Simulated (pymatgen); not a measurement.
# X-ray and neutron powder patterns of CaPb₃

CaPb₃, cubic, space group Pm3̄m (No. 221), a = 4.891 Å. The two patterns below are simulations from the same structure, for X-rays of 0.4395 Å and neutrons of 1.909 Å (without magnetic scattering). The axis d doesn’t depend on the wavelength, so lines of the same planes stand at the same place.

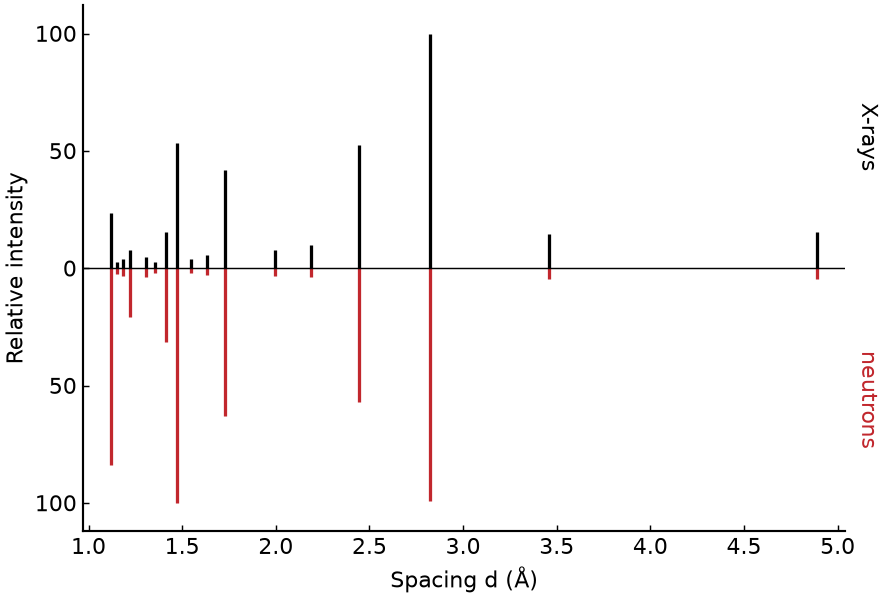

In the range that both cover, (111) (d = 2.824 Å) is the strongest line with X-rays and (311) (d = 1.475 Å) with neutrons. (331) goes from 23 % with X-rays to 84 % with neutrons. X-rays scatter from electrons, so Pb with 82 of them outweighs Ca with 20, and the atoms' scattering falls off towards small d. Neutrons scatter from nuclei, without such a fall-off, and with scattering lengths that have nothing to do with the number of electrons: 9.4 fm for Pb and 4.7 fm for Ca. Both patterns are scaled to their strongest line in the range shown; lines under about 2 % are missing.

Wall times of the underlying runs (pymatgen, CaPb3), all on 1 thread of Arm Neoverse V1, shared host:

| run | wall time |
| --- | --- |
| X-ray powder pattern | 1.4 s |
| neutron powder pattern | 1.6 s |
